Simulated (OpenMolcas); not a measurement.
# One shape, several levels: H2S (hydrogen sulfide)

Aim: a comparison of 6 runs (HF/STO-3G, HF/3-21G, HF/aug-cc-pVTZ, BHLYP/aug-cc-pVTZ, BLYP/aug-cc-pVTZ, M06-2X/aug-cc-pVTZ) of H2S (hydrogen sulfide). 

The calculation is run with OpenMolcas 26.06.

**Experimental background.**

For the gas, Raman spectroscopy puts the symmetric stretch ν₁ at 2602 cm⁻¹ at room temperature, in a natural fluid inclusion that also holds CH₄, CO₂ and N₂ [3]. Infrared absorption of H₂S diluted in SF₆ has its characteristic peak at 2625 cm⁻¹ [2]. The first is assigned to ν₁ but lies roughly 10 cm⁻¹ below the value of the isolated molecule, as expected for a dense gas mixture. The second is a maximum within the rotational structure, not a band origin, and does not separate the symmetric from the antisymmetric stretch.

In ice at 10 K, H₂S formed from SO₂ and H atoms absorbs at 2559 cm⁻¹ [1]. A small band at 1860 cm⁻¹ in the deuterium experiment is assigned to the D–S stretch of solid D₂S [1]. Both belong to molecules with neighbours, which lower the stretching frequency, so the gas values suit a free-molecule calculation better. Harmonic S–H frequencies should be expected roughly 4% above the measured fundamentals.

Photofragment excitation of jet-cooled H₂S in argon gives a single rovibronic line, 0₀₀–1₁₀ (upper–lower), at 71877.7 cm⁻¹, and a feature dominated by 1₁₀–0₀₀ at 71916.5 cm⁻¹ [4]. The rotationless band origin lies between them. These lines test energy differences between specific levels, not a vertical excitation energy.

Sources

[1] "Chemical pathways of SO2 with hydrogen atoms on interstellar ice analogues" (2024, arXiv:2411.09129)
[2] "Electrochemical and Infrared Absorption Spectroscopy Detection of SF6 Decomposition Products" (2017, doi:10.3390/s17112627)
[3] "Phase transitions in natural C-O-H-N-S fluid inclusions - implications for gas mixtures and the behavior of solid H2S at low temperatures" (2021, doi:10.1038/s41467-021-27269-6)
[4] "Rotational and nuclear-spin level dependent photodissociation dynamics of H2S" (2021, doi:10.1038/s41467-021-24782-6)

This is context; the session makes no direct comparison.

## 1. The molecule

H2S has 3 atoms, charge 0, and is taken as a singlet. SMILES: `S`. The S1–H3 distance was set to 1.744 Å, away from the relaxed value.

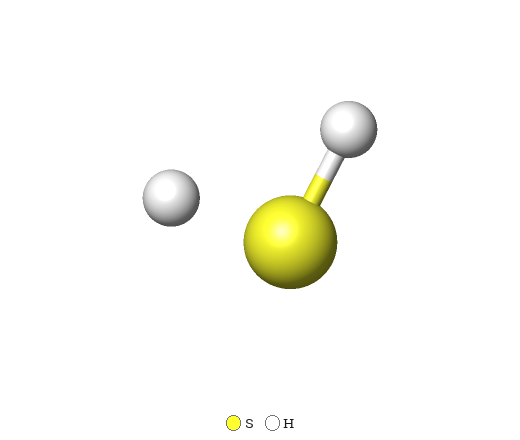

Viewed from a chosen angle; sulfur yellow, hydrogen white.

## 2. A single-point energy at HF/STO-3G (run 1)

Contents of calc.inp:

```
* H2S Hartree-Fock

&GATEWAY
  BasLib
  $CurrDir
  Coord
  3
  angstrom
  S        0.822132      -0.149665       0.438938
  H        0.424532       1.128635       0.357438
  H       -0.593400      -0.717100      -0.406300
  Basis
  STO-3G
  Group
  NoSym

&SEWARD

&SCF
  Thresholds
  1e-10 1e-07 1e-07 1e-05
  PrOrbitals
  1 1
```

The basis set STO-3G is read from a file made from the Basis Set Exchange's data (not shown).

Command:

```
$ export MOLCAS_MEM=1860
$ pymolcas calc.inp > calc.log
```

What it wrote:

```text
--- Start Module: gateway ---
[...]
--- Stop Module: gateway /rc=_RC_ALL_IS_WELL_ ---
--- Start Module: seward ---
[...]
      Basis functions           11
--- Stop Module: seward /rc=_RC_ALL_IS_WELL_ ---
--- Start Module: scf ---
[...]
       Convergence after   9 Iterations
[...]
::    Total SCF energy                               -394.2398957710
[...]
      Total spin, S                                     0.0000000000
[...]
      Total electronic charge=   18.000000
      Total            charge=   -0.000000
[...]
      Dipole Moment (debye):
      Origin of the operator (angstrom)=    0.7684   -0.1286    0.4115
                   X= -5.5449E-01               Y=  5.6715E-01               Z= -2.4548E-01           Total=  8.3029E-01
      Quadrupole Moment (debye*angstrom):
[...]
--- Stop Module: scf /rc=_RC_ALL_IS_WELL_ ---
[...]
```

Wall time 1.4 s (1 thread of Arm Neoverse V2, shared host); peak memory 0.37 GiB.

## 3. The energy at HF/3-21G (run 2)

Contents of test.inp:

```
* H2S Hartree-Fock
&gateway
baslib = $CurrDir
coord
3
angstrom
S        0.822132      -0.149665       0.438938
H        0.424532       1.128635       0.357438
H       -0.593400      -0.717100      -0.406300
basis = 3-21G
group = NoSym
&seward
&scf
thresholds = 1e-10 1e-07 1e-07 1e-05
prorbitals = 1
```

The basis set 3-21G is read from a file made from the Basis Set Exchange's data (not shown).

Command:

```
$ export MOLCAS_MEM=1860
$ pymolcas test.inp > test.log
```

What it wrote:

```text
--- Start Module: gateway ---
[...]
--- Stop Module: gateway /rc=_RC_ALL_IS_WELL_ ---
--- Start Module: seward ---
[...]
      Basis functions           17
--- Stop Module: seward /rc=_RC_ALL_IS_WELL_ ---
--- Start Module: scf ---
[...]
       Convergence after  10 Iterations
[...]
::    Total SCF energy                               -396.6660824517
[...]
      Total spin, S                                     0.0000000000
[...]
      Total electronic charge=   18.000000
      Total            charge=   -0.000000
[...]
      Dipole Moment (debye):
      Origin of the operator (angstrom)=    0.7684   -0.1286    0.4115
                   X= -1.2757E+00               Y=  9.1561E-01               Z= -6.0701E-01           Total=  1.6835E+00
      Quadrupole Moment (debye*angstrom):
[...]
--- Stop Module: scf /rc=_RC_ALL_IS_WELL_ ---
[...]
```

Wall time 1.5 s (1 thread of Arm Neoverse V2, shared host); peak memory 0.37 GiB.

Runs 3 to 4 aren't shown in full; the table further down has their settings and results.

## 4. A single-point energy at BLYP/aug-cc-pVTZ (run 5)

Contents of mol.input:

```
&GATEWAY
 BasLib=$CurrDir
 Coord
 3
 angstrom
 S        0.822132      -0.149665       0.438938
 H        0.424532       1.128635       0.357438
 H       -0.593400      -0.717100      -0.406300
 Basis=aug-cc-pVTZ
 Group=NoSym

&SEWARD
 GridInput
 Grid=UltraFine
 End of Grid

&SCF
 KSDFT=BLYP
 Thresholds=1e-10 1e-07 1e-07 1e-05
 PrOrbitals=1
```

The basis set aug-cc-pVTZ is read from a file made from the Basis Set Exchange's data (not shown).

Command:

```
$ export MOLCAS_MEM=1860
$ pymolcas mol.input > mol.log
```

What it wrote:

```text
--- Start Module: gateway ---
[...]
--- Stop Module: gateway /rc=_RC_ALL_IS_WELL_ ---
--- Start Module: seward ---
[...]
      Basis functions           96
--- Stop Module: seward /rc=_RC_ALL_IS_WELL_ ---
[...]
--- Start Module: scf ---
[...]
       Convergence after  13 Iterations
[...]
::    Total KS-DFT energy                            -399.3679040797
[...]
      Total spin, S                                     0.0000000000
[...]
      Total electronic charge=   18.000000
      Total            charge=   -0.000000
[...]
      Dipole Moment (debye):
      Origin of the operator (angstrom)=    0.7684   -0.1286    0.4115
                   X= -6.9489E-01               Y=  4.5111E-01               Z= -3.3580E-01           Total=  8.9394E-01
      Quadrupole Moment (debye*angstrom):
[...]
--- Stop Module: scf /rc=_RC_ALL_IS_WELL_ ---
[...]
```

Run time: 17 s. Hardware: 1 thread of Arm Neoverse V2, shared host; peak memory 0.53 GiB.

## 5. The energy at M06-2X/aug-cc-pVTZ (run 6)

Contents of mol.inp:

```
&gateway
baslib=$CurrDir
coord
3
bohr
S      1.55360432    -0.28282586     0.82947261
H      0.80224921     2.13281104     0.67545993
H     -1.12136348    -1.35512260    -0.76779572
basis=aug-cc-pVTZ
group=NoSym
&seward
gridinput
Grid=UltraFine
End of Grid
&scf
ksdft=M062X
thresholds=1e-10 1e-07 1e-07 1e-05
prorbitals=1 1
```

The basis set aug-cc-pVTZ is read from a file made from the Basis Set Exchange's data (not shown).

Command:

```
$ export MOLCAS_MEM=1860
$ pymolcas mol.inp > mol.log
```

What it wrote:

```text
--- Start Module: gateway ---
[...]
--- Stop Module: gateway /rc=_RC_ALL_IS_WELL_ ---
--- Start Module: seward ---
[...]
      Basis functions           96
--- Stop Module: seward /rc=_RC_ALL_IS_WELL_ ---
[...]
--- Start Module: scf ---
[...]
       Convergence after  13 Iterations
[...]
::    Total KS-DFT energy                            -399.3429898071
[...]
      Total spin, S                                     0.0000000000
[...]
      Total electronic charge=   18.000000
      Total            charge=   -0.000000
[...]
      Dipole Moment (debye):
      Origin of the operator (angstrom)=    0.7684   -0.1286    0.4115
                   X= -8.1540E-01               Y=  4.6152E-01               Z= -4.0139E-01           Total=  1.0193E+00
      Quadrupole Moment (debye*angstrom):
[...]
--- Stop Module: scf /rc=_RC_ALL_IS_WELL_ ---
[...]
```

It took 24 s on 1 thread of Arm Neoverse V2, shared host; peak memory 0.53 GiB.

## 6. All runs side by side

```
run               level  integration grid  energy (Eh)  dipole moment (D)  HOMO energy (eV)  LUMO energy (eV)  wall time
  1           HF/STO-3G                 –  -394.239896               0.83             -7.47              7.72      1.4 s
  2            HF/3-21G                 –  -396.666082               1.68            -10.69              2.11      1.5 s
  3      HF/aug-cc-pVTZ                 –  -398.664139               1.05            -10.51              0.59      7.5 s
  4   BHLYP/aug-cc-pVTZ         UltraFine  -399.360793               1.01             -8.67             -1.02       15 s
  5    BLYP/aug-cc-pVTZ         UltraFine  -399.367904               0.89             -6.13             -2.76       17 s
  6  M06-2X/aug-cc-pVTZ         UltraFine  -399.342990               1.02             -8.73             -1.07       24 s
```

## 7. Results

| quantity | value |
| --- | --- |
| run 6: total energy | -399.34299 Eh |
| run 6: dipole moment | 1.02 D |
| run 6: HOMO energy | -8.73 eV |
| run 6: LUMO energy | -1.07 eV |
| run 6: HOMO–LUMO gap | 7.65 eV |

What this shows: The dipole moment (its size) runs from 0.83 D (HF/STO-3G) to 1.68 D (HF/3-21G). The HOMO–LUMO gap runs from 3.36 eV (BLYP/aug-cc-pVTZ) to 15.19 eV (HF/STO-3G). The two ends differ in method and basis. Totals of different functionals can't be ranked against each other. In run 1 the basis is minimal, so the values are rough. All runs together took 67 s, the longest 24 s.
